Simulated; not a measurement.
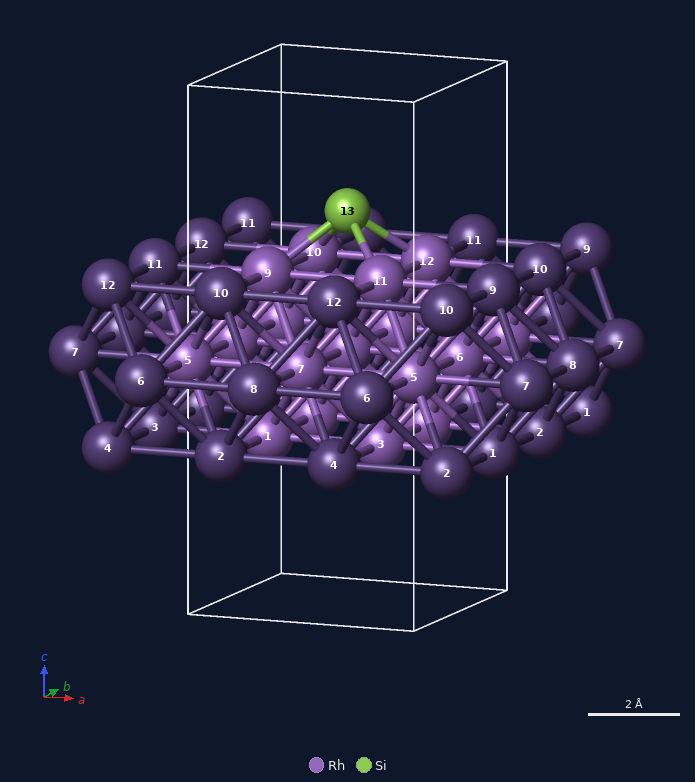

**Figure 1.** The structure as given in the input (ball-and-stick view of the cell of the calculation, with the vacuum cut short, seen slightly off an axis; neighbours outside the cell are drawn fainter; atoms are numbered from 1 in the order of the input). An atom can appear more than once, as a periodic image. Near neighbours in the periodic cell (some may lie outside the picture): Rh has 8 Rh at 2.65 to 2.71 Å; Rh has 12 Rh at 2.65 to 2.71 Å; Rh has 8 Rh at 2.65 to 2.71 Å and 1 Si at 2.29 Å; Si has 4 Rh at 2.29 Å.

# Geometry relaxation of Rh12Si (part 1 of 2)

System: Rh12Si (slab, 13 atoms in the cell).
Method: DFT PBE, scalar-relativistic, plane waves, PAW, PAW set soft_1, no spin polarisation.

The structure derives from an entry of the Crystallography Open Database. The input holds or restrains some coordinates. Forces given for the steps count only the free coordinates. Figures and captions count atoms from 1; the log counts them from 0 in places.

## The input
```yaml
crystal:
  lattice:
    - [5.4165863251, 0.0, 0.0]
    - [0.0, 5.4165863251, 0.0]
    - [0.0, 0.0, 19.173739469]
  atoms:
    - { symbol: Rh, position: [0.25, 0.25, 0.2086186686] }
    - { symbol: Rh, position: [0.25, 0.75, 0.2086186686] }
    - { symbol: Rh, position: [0.75, 0.25, 0.2086186686] }
    - { symbol: Rh, position: [0.75, 0.75, 0.2086186686] }
    - { symbol: Rh, position: [0.0, 0.0, 0.3044995961] }
    - { symbol: Rh, position: [0.0, 0.5, 0.3044995961] }
    - { symbol: Rh, position: [0.5, 0.0, 0.3044995961] }
    - { symbol: Rh, position: [0.5, 0.5, 0.3044995961] }
    - { symbol: Rh, position: [0.25, 0.25, 0.4002213278] }
    - { symbol: Rh, position: [0.25, 0.75, 0.4002213278] }
    - { symbol: Rh, position: [0.75, 0.25, 0.4002213278] }
    - { symbol: Rh, position: [0.75, 0.75, 0.4002213278] }
    - { symbol: Si, position: [0.5, 0.5, 0.4660187656] }
basis:
  ecutwfc: 420
kpoints:
  mp_grid: { grid: [5, 5, 1] }
hamiltonian:
  xc: pbe
  pseudopotentials: { kind: paw, paw: { folder: soft_1 } }
scf:
  occupations: { method: gaussian, width: 0.1 }
output:
  forces: true
  eigenvalues: true
  write_density: true
  write_potential: true
  elf: true
  volumetric_format: npy
relax:
  adjacent_minimum: "off"
  f_tol: 0.025
  max_steps: 16
  constraints:
    - { sites: [0, 1, 2, 3, 4, 5, 6, 7, 8, 9, 10, 11] }
    - { sites: [12], fix: xy }
efield:
  axis: 3
  dipole_correction: true
  ramp_width: 0.04
```

Run as:
```bash
dft run input.yaml --threads 4 --pin off --max-ram 12288MiB --backend cpu --events-out ev --progress --plain --runs-dir out
```

## Output
```
Engine: dft, aarch64-unknown-linux-gnu
Pseudopotentials: kind: paw
Pseudopotential: Rh, paw, valence charge 17, recommended cutoff 420 eV (normal), [file]
Pseudopotential: Si, paw, valence charge 4, recommended cutoff 420 eV (normal), [file]
Functional definition: PBE
  parameter kappa = 0.804
  parameter beta = 0.06672455060314922
  exchange = pbe_x(kappa = kappa, mu = beta*pi^2/3)
  correlation = pbe_c(beta = beta)
Crystal: 13 atoms, lattice volume = 562.546 Å³
Basis set: ecut = 420 eV, 10949 PW (Γ), exchange–correlation on 80×80×270 points (8 copies of the dense FFT grid, shifted against one another)
Bands: 125, of which v1, the nominal top of the filled ones, is band 104 counted from 1 (103 counted from 0)
Symmetry: 8 space group operations
Space group: P4mm (ITA 99), of the structure as read, at distance tolerance 8.3e-5 Å
k-points: 6 of 25
Non-local potential: Rh, projectors of the file, l = 0: 3, l = 1: 2, l = 2: 2, l = 3: 1
Non-local potential: Si, projectors of the file, l = 0: 2, l = 1: 2, l = 2: 1
PAW form: soft (Blöchl's): semilocal exchange-correlation on the pseudo side does not see the compensation charge
PAW one-centre angular grid: Rh, 590 points (default); XC on 64 Gauss nodes
PAW one-centre angular grid: Si, 110 points (default); XC on 64 Gauss nodes
Initial density: superposition of atomic densities (neutral atoms: chi_scale 0, normalization atom)
Initial wavefunctions: pseudopotential atomic-orbital guess
Functional: x = pbe(κ = 0.804, μ = 0.2195149727645171), c = pbe(β = 0.06672455060314922)
SCF iter   1: F=—  HF=-77470.054690 eV  |F-HF|=—  |Δ(HF+E_count)|=         —  Δρ=5.54e-2  dr2=2.57e1  ethr=3.10e-3  p=-0.000 e·Å  D=-1.98e-5 V/Å  ΔV_dip=0.00 eV  dr2_dipole=2.50e0  V_vac-E_F(+/−)=5.87/5.87 eV  ⟨swp⟩=9.5  Hψ=3375  notcnv=0  defer=5
efield: sawtooth ramp at fractional position 0.8173 (placed from the atoms, in the widest stretch of the axis that holds none; the zero of the levels goes with the place), width 0.0400; the density the first Hamiltonian is built on has a dipole p = -0.000 e·Å; the dipole correction subtracts the counter field D = -1.98e-5 V/Å, which shifts the + side's vacuum level by +0.00 eV against the − side's; the planar-averaged density in the ramp window peaks in size at 4.8e-5 e/Å³
preconditioner: auto → LDOS  [metal: Δε(μ)=0.054 eV  Ē_g=5.441 eV  σ=0.100 eV  W_gap=0.28  n_scr=102 (ndim 8)  ℏωp=16.6 eV  f_vac=0.595  D(μ)=17.09/eV (n_scr^D=122)  β→1.0]
SCF iter   2: F=—  HF=-77473.276454 eV  |F-HF|=—  |Δ(HF+E_count)|=    3.22e0  Δρ=6.75e-2  dr2=3.01e1  ethr=3.10e-3  p=0.055 e·Å  D=1.77e-2 V/Å  ΔV_dip=-0.34 eV  dr2_dipole=1.01e-1  V_vac-E_F(+/−)=4.77/5.11 eV  ⟨swp⟩=3.7  Hψ=1966  notcnv=0  defer=59
SCF iter   3: F=—  HF=-77464.578330 eV  |F-HF|=—  |Δ(HF+E_count)|=    8.70e0  Δρ=1.31e-2  dr2=9.44e-1  ethr=3.10e-3  p=0.033 e·Å  D=1.05e-2 V/Å  ΔV_dip=-0.20 eV  dr2_dipole=2.71e-2  V_vac-E_F(+/−)=5.05/5.26 eV  ⟨swp⟩=3.0  Hψ=1714  notcnv=0  defer=56
SCF iter   4: F=—  HF=-77464.342462 eV  |F-HF|=—  |Δ(HF+E_count)|=   2.36e-1  Δρ=3.01e-3  dr2=8.45e-2  ethr=4.54e-4  p=0.020 e·Å  D=6.46e-3 V/Å  ΔV_dip=-0.12 eV  dr2_dipole=2.84e-3  V_vac-E_F(+/−)=4.95/5.07 eV  ⟨swp⟩=3.2  Hψ=1766  notcnv=0  defer=61
SCF iter   5: F=—  HF=-77464.324680 eV  |F-HF|=—  |Δ(HF+E_count)|=   1.78e-2  Δρ=8.97e-4  dr2=8.66e-3  ethr=4.06e-5  p=0.015 e·Å  D=4.92e-3 V/Å  ΔV_dip=-0.09 eV  dr2_dipole=2.21e-4  V_vac-E_F(+/−)=4.94/5.03 eV  ⟨swp⟩=2.3  Hψ=1213  notcnv=0  defer=61
SCF iter   6: F=—  HF=-77464.323949 eV  |F-HF|=—  |Δ(HF+E_count)|=   7.32e-4  Δρ=3.02e-4  dr2=1.51e-3  ethr=4.16e-6  p=0.014 e·Å  D=4.55e-3 V/Å  ΔV_dip=-0.09 eV  dr2_dipole=2.72e-5  V_vac-E_F(+/−)=4.91/5.00 eV  ⟨swp⟩=3.2  Hψ=1349  notcnv=0  defer=61
SCF iter   7: F=—  HF=-77464.324014 eV  |F-HF|=—  |Δ(HF+E_count)|=   6.55e-5  Δρ=1.27e-4  dr2=1.41e-4  ethr=7.25e-7  p=0.011 e·Å  D=3.59e-3 V/Å  ΔV_dip=-0.07 eV  dr2_dipole=9.92e-6  V_vac-E_F(+/−)=4.90/4.97 eV  ⟨swp⟩=2.0  Hψ=1032  notcnv=0  defer=61
SCF iter   8: F=—  HF=-77464.324039 eV  |F-HF|=—  |Δ(HF+E_count)|=   2.48e-5  Δρ=3.92e-5  dr2=2.34e-5  ethr=6.79e-8  p=0.009 e·Å  D=2.98e-3 V/Å  ΔV_dip=-0.06 eV  dr2_dipole=6.63e-8  V_vac-E_F(+/−)=4.89/4.95 eV  ⟨swp⟩=2.0  Hψ=1044  notcnv=0  defer=61
SCF iter   9: F=-77464.324045 eV  HF=-77464.324046 eV  |F-HF|=1.29e-6  |Δ(HF+E_count)|=   7.54e-6  Δρ=1.82e-5  dr2=3.88e-6  ethr=7.51e-9  p=0.009 e·Å  D=2.76e-3 V/Å  ΔV_dip=-0.05 eV  dr2_dipole=1.66e-7  V_vac-E_F(+/−)=4.89/4.95 eV  ⟨swp⟩=22.7  Hψ=7373  notcnv=0
SCF 1 converged in 9 iterations: F = -77464.324045 eV  dr2 = 3.88e-6
  greatest PAW one-centre occupation: 1.000 electrons in one spin orbital (limit 2), on the Rh atom at site 6 (counted from 0), in its partial waves of l = 0
relax step   1: F+E_penalty+E_count = -77464.32404515 eV  Δ(F+E_penalty+E_count) = +0.000e0 eV  max|allowed force component| = 9.793e-1 eV/Å  Δτ_max = 0.0000 Å  (9 SCF iters, dr2 threshold 1.56e-5 eV, accepted)
Initial density: handed on by an earlier stage of this run
Initial wavefunctions: those handed on with the density
iter 1 solved again at ethr=2.51e-5 eV; its pass at ethr=3.10e-3 eV (dr2=5.22e-2 eV) is discarded
SCF iter   1: F=—  HF=-77464.362180 eV  |F-HF|=—  |Δ(HF+E_count)|=         —  Δρ=1.33e-3  dr2=5.07e-2  ethr=2.51e-5  p=0.009 e·Å  D=2.76e-3 V/Å  ΔV_dip=-0.05 eV  dr2_dipole=1.05e-2  V_vac-E_F(+/−)=4.89/4.94 eV  ⟨swp⟩=1.8  Hψ=2013  notcnv=0  defer=59
efield: sawtooth ramp at fractional position 0.8173 (handed on by an earlier solve), width 0.0400; the density the first Hamiltonian is built on has a dipole p = 0.009 e·Å; the dipole correction subtracts the counter field D = 2.76e-3 V/Å, which shifts the + side's vacuum level by -0.05 eV against the − side's; the planar-averaged density in the ramp window peaks in size at 4.9e-5 e/Å³
preconditioner: auto → LDOS  [metal: Δε(μ)=0.064 eV  Ē_g=5.136 eV  σ=0.100 eV  W_gap=0.35  n_scr=102 (ndim 8)  ℏωp=16.6 eV  f_vac=0.601  D(μ)=18.40/eV (n_scr^D=130)  β→1.0]
SCF iter   2: F=—  HF=-77464.362454 eV  |F-HF|=—  |Δ(HF+E_count)|=   2.74e-4  Δρ=1.00e-3  dr2=1.29e-2  ethr=2.44e-5  p=0.005 e·Å  D=1.65e-3 V/Å  ΔV_dip=-0.03 eV  dr2_dipole=1.16e-4  V_vac-E_F(+/−)=4.90/4.94 eV  ⟨swp⟩=2.3  Hψ=1013  notcnv=0  defer=59
SCF iter   3: F=—  HF=-77464.359750 eV  |F-HF|=—  |Δ(HF+E_count)|=   2.70e-3  Δρ=1.97e-4  dr2=2.38e-4  ethr=6.21e-6  p=0.008 e·Å  D=2.59e-3 V/Å  ΔV_dip=-0.05 eV  dr2_dipole=4.87e-5  V_vac-E_F(+/−)=4.89/4.94 eV  ⟨swp⟩=2.3  Hψ=1083  notcnv=0  defer=59
SCF iter   4: F=—  HF=-77464.359740 eV  |F-HF|=—  |Δ(HF+E_count)|=   1.02e-5  Δρ=8.65e-5  dr2=1.30e-4  ethr=1.14e-7  p=0.009 e·Å  D=2.86e-3 V/Å  ΔV_dip=-0.05 eV  dr2_dipole=1.57e-5  V_vac-E_F(+/−)=4.88/4.94 eV  ⟨swp⟩=2.8  Hψ=1332  notcnv=0  defer=59
SCF iter   5: F=-77464.359741 eV  HF=-77464.359739 eV  |F-HF|=1.71e-6  |Δ(HF+E_count)|=   2.09e-7  Δρ=3.10e-5  dr2=7.66e-6  ethr=2.88e-8  p=0.009 e·Å  D=2.88e-3 V/Å  ΔV_dip=-0.06 eV  dr2_dipole=2.66e-8  V_vac-E_F(+/−)=4.88/4.94 eV  ⟨swp⟩=19.8  Hψ=7709  notcnv=0
SCF 2 converged in 5 iterations: F = -77464.359741 eV  dr2 = 7.66e-6
relax step   2: F+E_penalty+E_count = -77464.35974110 eV  Δ(F+E_penalty+E_count) = -3.570e-2 eV  max|allowed force component| = 4.879e-1 eV/Å  Δτ_max = 0.0488 Å  (5 SCF iters, dr2 threshold 5.99e-5 eV, accepted)
SCF iter   1: F=—  HF=-77464.374903 eV  |F-HF|=—  |Δ(HF+E_count)|=         —  Δρ=1.29e-3  dr2=4.89e-2  ethr=2.57e-4  p=0.009 e·Å  D=2.88e-3 V/Å  ΔV_dip=-0.06 eV  dr2_dipole=1.02e-2  V_vac-E_F(+/−)=4.88/4.93 eV  ⟨swp⟩=3.0  Hψ=1338  notcnv=0  defer=59
efield: sawtooth ramp at fractional position 0.8173 (handed on by an earlier solve), width 0.0400; the density the first Hamiltonian is built on has a dipole p = 0.009 e·Å; the dipole correction subtracts the counter field D = 2.88e-3 V/Å, which shifts the + side's vacuum level by -0.06 eV against the − side's; the planar-averaged density in the ramp window peaks in size at 4.9e-5 e/Å³
preconditioner: auto → LDOS  [metal: Δε(μ)=0.065 eV  Ē_g=5.115 eV  σ=0.100 eV  W_gap=0.35  n_scr=102 (ndim 8)  ℏωp=16.6 eV  f_vac=0.600  D(μ)=18.78/eV (n_scr^D=130)  β→1.0]
SCF iter   2: F=—  HF=-77464.375209 eV  |F-HF|=—  |Δ(HF+E_count)|=   3.05e-4  Δρ=1.01e-3  dr2=1.36e-2  ethr=2.35e-5  p=0.006 e·Å  D=1.94e-3 V/Å  ΔV_dip=-0.04 eV  dr2_dipole=1.98e-4  V_vac-E_F(+/−)=4.89/4.93 eV  ⟨swp⟩=2.0  Hψ=1192  notcnv=0  defer=53
SCF iter   3: F=—  HF=-77464.372200 eV  |F-HF|=—  |Δ(HF+E_count)|=   3.01e-3  Δρ=2.10e-4  dr2=2.28e-4  ethr=6.55e-6  p=0.008 e·Å  D=2.67e-3 V/Å  ΔV_dip=-0.05 eV  dr2_dipole=2.61e-5  V_vac-E_F(+/−)=4.88/4.93 eV  ⟨swp⟩=2.0  Hψ=1025  notcnv=0  defer=53
SCF iter   4: F=—  HF=-77464.372161 eV  |F-HF|=—  |Δ(HF+E_count)|=   3.85e-5  Δρ=9.25e-5  dr2=1.54e-4  ethr=1.09e-7  p=0.009 e·Å  D=2.98e-3 V/Å  ΔV_dip=-0.06 eV  dr2_dipole=1.84e-5  V_vac-E_F(+/−)=4.87/4.93 eV  ⟨swp⟩=3.0  Hψ=1399  notcnv=0  defer=53
SCF iter   5: F=-77464.372159 eV  HF=-77464.372158 eV  |F-HF|=6.02e-7  |Δ(HF+E_count)|=   3.15e-6  Δρ=3.18e-5  dr2=8.76e-6  ethr=7.15e-9  p=0.009 e·Å  D=3.03e-3 V/Å  ΔV_dip=-0.06 eV  dr2_dipole=3.09e-8  V_vac-E_F(+/−)=4.87/4.93 eV  ⟨swp⟩=20.0  Hψ=7734  notcnv=0
SCF 3 converged in 5 iterations: F = -77464.372159 eV  dr2 = 8.76e-6
relax step   3: F+E_penalty+E_count = -77464.37215870 eV  Δ(F+E_penalty+E_count) = -1.242e-2 eV  max|allowed force component| = 1.226e-2 eV/Å  Δτ_max = 0.0500 Å  (5 SCF iters, dr2 threshold 1.49e-5 eV, accepted)
iter 1 solved again at ethr=4.21e-9 eV; its pass at ethr=3.10e-3 eV (dr2=8.76e-6 eV) is discarded
SCF iter   1: F=—  HF=-77464.372046 eV  |F-HF|=—  |Δ(HF+E_count)|=         —  Δρ=3.18e-5  dr2=8.77e-6  ethr=4.21e-9  p=0.009 e·Å  D=3.03e-3 V/Å  ΔV_dip=-0.06 eV  dr2_dipole=3.03e-8  V_vac-E_F(+/−)=4.87/4.93 eV  ⟨swp⟩=1.0  Hψ=1776  notcnv=0
efield: sawtooth ramp at fractional position 0.8173 (handed on by an earlier solve), width 0.0400; the density the first Hamiltonian is built on has a dipole p = 0.009 e·Å; the dipole correction subtracts the counter field D = 3.03e-3 V/Å, which shifts the + side's vacuum level by -0.06 eV against the − side's; the planar-averaged density in the ramp window peaks in size at 4.9e-5 e/Å³
preconditioner: auto → LDOS  [metal: Δε(μ)=0.063 eV  Ē_g=5.116 eV  σ=0.100 eV  W_gap=0.34  n_scr=102 (ndim 8)  ℏωp=16.6 eV  f_vac=0.600  D(μ)=18.85/eV (n_scr^D=130)  β→1.0]
SCF iter   2: F=—  HF=-77464.372165 eV  |F-HF|=—  |Δ(HF+E_count)|=   1.19e-4  Δρ=1.87e-5  dr2=4.71e-6  ethr=4.21e-9  p=0.009 e·Å  D=3.05e-3 V/Å  ΔV_dip=-0.06 eV  dr2_dipole=4.20e-8  V_vac-E_F(+/−)=4.87/4.93 eV  ⟨swp⟩=2.2  Hψ=1026  notcnv=0
SCF iter   3: F=—  HF=-77464.372165 eV  |F-HF|=—  |Δ(HF+E_count)|=   4.74e-7  Δρ=1.02e-5  dr2=1.21e-6  ethr=2.27e-9  p=0.009 e·Å  D=3.04e-3 V/Å  ΔV_dip=-0.06 eV  dr2_dipole=4.70e-10  V_vac-E_F(+/−)=4.87/4.93 eV  ⟨swp⟩=2.2  Hψ=1147  notcnv=0
SCF iter   4: F=—  HF=-77464.372165 eV  |F-HF|=—  |Δ(HF+E_count)|=   5.78e-7  Δρ=3.70e-6  dr2=1.38e-7  ethr=5.80e-10  p=0.009 e·Å  D=3.04e-3 V/Å  ΔV_dip=-0.06 eV  dr2_dipole=2.40e-9  V_vac-E_F(+/−)=4.87/4.93 eV  ⟨swp⟩=2.2  Hψ=1021  notcnv=0
SCF iter   5: F=-77464.372166 eV  HF=-77464.372166 eV  |F-HF|=2.30e-8  |Δ(HF+E_count)|=   1.92e-7  Δρ=8.71e-7  dr2=1.09e-8  ethr=4.81e-11  p=0.009 e·Å  D=3.04e-3 V/Å  ΔV_dip=-0.06 eV  dr2_dipole=2.19e-10  V_vac-E_F(+/−)=4.87/4.93 eV  ⟨swp⟩=15.2  Hψ=5488  notcnv=0
SCF 4 converged in 5 iterations: F = -77464.372166 eV  dr2 = 1.09e-8
relax step   4: F+E_penalty+E_count = -77464.37216560 eV  Δ(F+E_penalty+E_count) = -6.895e-6 eV  max|allowed force component| = 1.286e-2 eV/Å  Δτ_max = 0.0000 Å  (5 SCF iters, accepted)
```

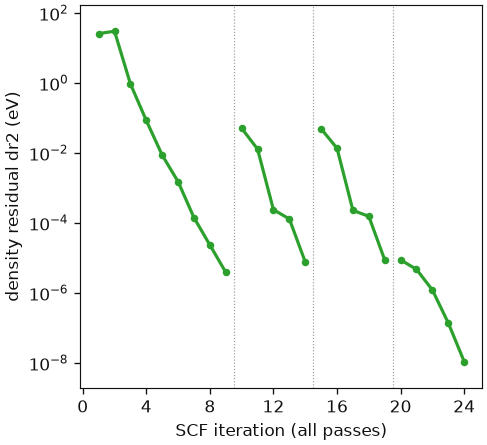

**Figure 2.** Convergence of the self-consistent field: density residual dr2 against the SCF iteration. The dotted lines part the SCF passes of the relaxation: geometry steps, rejected trials and re-solves on a re-selected basis. The passes take 9, 5, 5 and 5 iterations.

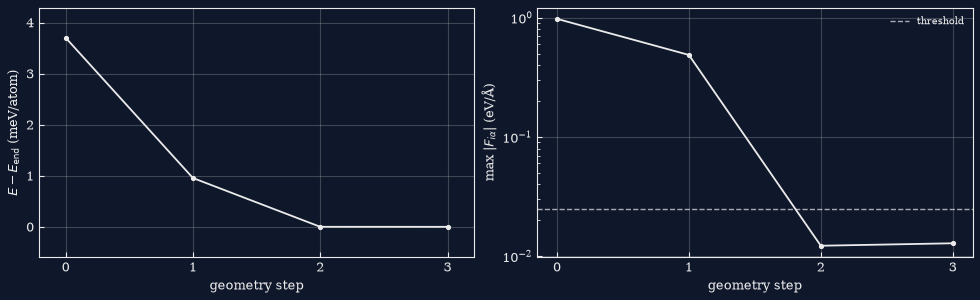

**Figure 3.** Progress of the restrained relaxation, step by step (the first geometry is step 0 here and step 1 in the log).

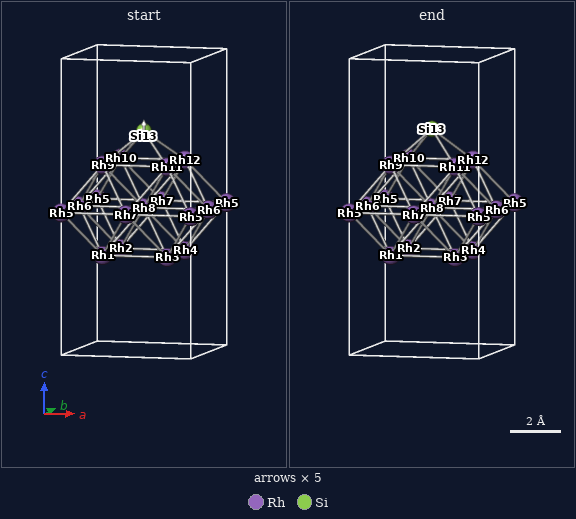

**Figure 4.** Before (left) and after (right) the restrained relaxation, at one scale (ball-and-stick view of the cell of the calculation, with the vacuum cut short, seen slightly off an axis). The white arrows give the displacements, magnified 5 times. The energy falls by 3.7 meV per atom in 3 geometry steps. The largest force component goes from 0.98 to 0.013 eV/Å. Si13 moves most: 0.099 Å. Rh stays in place. The lattice vectors keep their values. Among the contacts that change: Rh10–Si13 2.293 → 2.349 Å. Among the angles that change: Rh9–Si13–Rh12 113.2° → 109.2°. (Atoms are counted from 1 in the order of the input.)

```
WARN: The output density's exchange-correlation potential varies sharply where the density is thin. Do not read a vacuum level from v_tot or v_xc, or from such a field of the output density. On a cell that repeats whose density bears no net charge and no dipole along the vacuum's axis use v_es (v_loc + v_h of the components); under efield.dipole_correction with no amplitude use v_es + v_field, which holds any external_charges[].barrier, or the levels of the report's work_function block, which leave it out; under a non-zero efield.amplitude the vacuum is tilted and has no level; on a cell that repeats and bears such a dipole with no correction it is tilted too, and efield.dipole_correction with no amplitude gives each side of its ramp a level where efield: is served; in a cell that repeats whose density bears a net charge (total_charge, or a fill off its count) it is curved and has none; of a slab under crystal.periodic whose density bears no net charge use v_es, which has a level on each side, short of where the two are joined; of another it falls or rises all the way out and has none; of a slab beside external_charges read slab_vacuum_level instead, which it has where they leave it neutral. The grid or the basis barely resolves most such structure, and the values can differ between equally converged runs; as a rule a tighter scf.convergence.dr2_threshold does not remove it. Where the density itself ripples (under the LDA too) a higher basis.ecutwfc lessens it. The files hold the spikes' plane waves up to the density's cutoff. Files: v_tot_of_output_density and the like, and their columns of v_z.tsv (output.write_potential); v_xc_of_output_density and the like, and their columns of v_comp_z.tsv (output.write_potential_components). Measured: with its Gaussian average of σ = 0.25 Å subtracted twice, the exchange-correlation potential is over 0.1 eV at 8 of the grid points where the equally averaged density (valence and model cores) is under 1e-3 e/Å³, and 0.127 eV at the most among them, at an averaged density of 3.3e-8 e/Å³. The input density's (outcome.potential() and, of a run that writes arrays, v_tot and v_xc) is over 0.1 eV, so measured, at 16 points of its own thin density, 0.148 eV at the most. See output.write_potential in the manual, Limitations
SCF converged after 5 iterations
Free energy (F): -77464.372166 eV
Harris-Foulkes:  -77464.372166 eV  (|F-HF|=2.30e-8)
Internal energy: -77464.277901 eV  (E = F + TS)
E sigma→0 (E₀):  -77464.325033 eV
Entropy (-TS):   -0.094265 eV (-7.251 meV/atom)
Fermi energy:    3.471553 eV
Dipole field:    D = 0.003031 V/Å  (p = 0.009424 e·Å, saw-weighted, corrected)
Work function:   Φ+ = 4.8736 eV   Φ− = 4.9317 eV
Levels:          The Fermi level and band energies are counted from a zero that moves with the ramp; work functions are not
```

Timing: the PBE relaxation behind this (13 atoms in its input) took 96 s on 4 threads of Arm Neoverse N1, with a peak memory of 1.6 GiB. The host was shared, and the program was a development build.
